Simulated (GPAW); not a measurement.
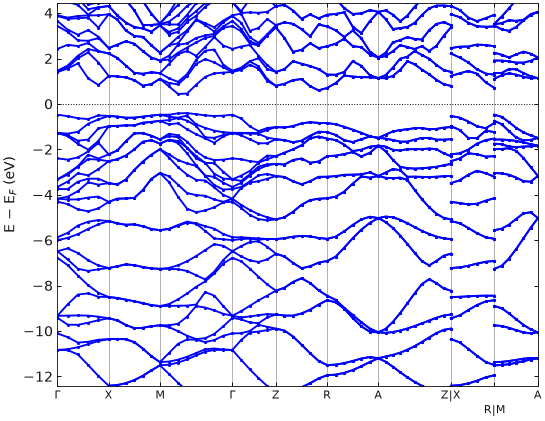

Band structure. Energies are counted from the Fermi level.

**Which Bravais lattice do the labels of the path belong to?**

A primitive tetragonal lattice: the path Γ–X–M–Γ–Z–R–A–Z|X–R|M–A runs through the special points of its Brillouin zone.

This input was run:

```python
from ase import Atoms
from ase.dft.bandgap import bandgap
from ase.io import write
from ase.units import GPa
from gpaw import GPAW, PW

atoms = Atoms(['Ge', 'Ge', 'Ge', 'Ge', 'Ge', 'Ge', 'Ge', 'Ge', 'Ge', 'Ge', 'Ge', 'Ge'],
              cell=[[5.93, 0.0, 0.0],
                    [0.0, 5.93, 0.0],
                    [0.0, 0.0, 6.98]],
              scaled_positions=[[0.375, 0.1667, 0.75],
                                [0.3333, 0.875, 0.5],
                                [0.625, 0.8333, 0.25],
                                [0.6667, 0.125, 0.0],
                                [0.875, 0.3333, 0.5],
                                [0.8333, 0.625, 0.75],
                                [0.125, 0.6667, 0.0],
                                [0.1667, 0.375, 0.25],
                                [0.575, 0.425, 0.25],
                                [0.925, 0.925, 0.5],
                                [0.425, 0.575, 0.75],
                                [0.075, 0.075, 0.0]],
              pbc=True)

calc = GPAW(mode=PW(600),
            xc='MGGA_X_R2SCAN+MGGA_C_R2SCAN',
            kpts={'size': (3, 3, 3), 'gamma': True},
            occupations={'name': 'fermi-dirac', 'width': 0.05},
            nbands=46,
            convergence={'density': 1e-05, 'energy': 1e-05},
            maxiter=150,
            txt='gpaw.txt')
atoms.calc = calc
energy = atoms.get_potential_energy()
forces = atoms.get_forces()
stress = atoms.get_stress()
calc.write('gs.gpw')
write('result.traj', atoms)
print(f'Energy: {energy:.6f} eV')
print('Forces (eV/A):')
print(forces.round(4))
print('Stress (GPa):', (stress / GPa).round(3))
print('Fermi level:', round(calc.get_fermi_level(), 4), 'eV')
print(f'Gap: {bandgap(calc)[0]:.4f} eV, direct: {bandgap(calc, direct=True)[0]:.4f} eV')

path = atoms.cell.bandpath('GXMGZRAZ,XR,MA', npoints=60, eps=1e-4)
bs_calc = calc.fixed_density(kpts=path, symmetry='off', nbands=83,
                             convergence={'bands': 'CBM+6.0', 'eigenstates': 1e-6}, txt='bands.txt')
bs = bs_calc.band_structure()
bs.write('bs.json')
print(f'Gap on the path: {bandgap(bs_calc)[0]:.4f} eV')
```

System: Ge, space group P4_32_12 (No. 96), 12 atoms in the cell.

Computed with GPAW 26.7.0: r2SCAN, GPAW PAW data sets (gpaw-data 1.2.1), no spin polarisation, no spin-orbit coupling, 3×3×3 k mesh, 600 eV cutoff, Fermi-Dirac smearing of 0.05 eV.

**Metal, semiconductor or insulator, and what is the gap?**

The bands leave a gap. The gap along this path is 0.84 eV, from the valence-band top between M and Γ to the conduction-band bottom between M and Γ; the smallest direct gap, between M and Γ, is only slightly larger at 0.85 eV. Points of the k mesh that the path doesn't sample narrow it to 0.78 eV. At M the top valence band lies only 0.07 eV lower.

**What are the direct gaps at Γ, X and R?**

The direct gaps are 1.88 eV at Γ, 1.76 eV at X and 1.55 eV at R.

The PAW data sets were made with another functional. Spin-orbit coupling is left out, which matters for Ge. LDA, GGA and most meta-GGA functionals understate gaps. This isn't the form of Ge at room conditions, which is diamond.

The r2SCAN band structure behind this (12 atoms in its input) needed 25 min on one thread of Arm Neoverse V1. The host was shared with other jobs, which can slow a run.
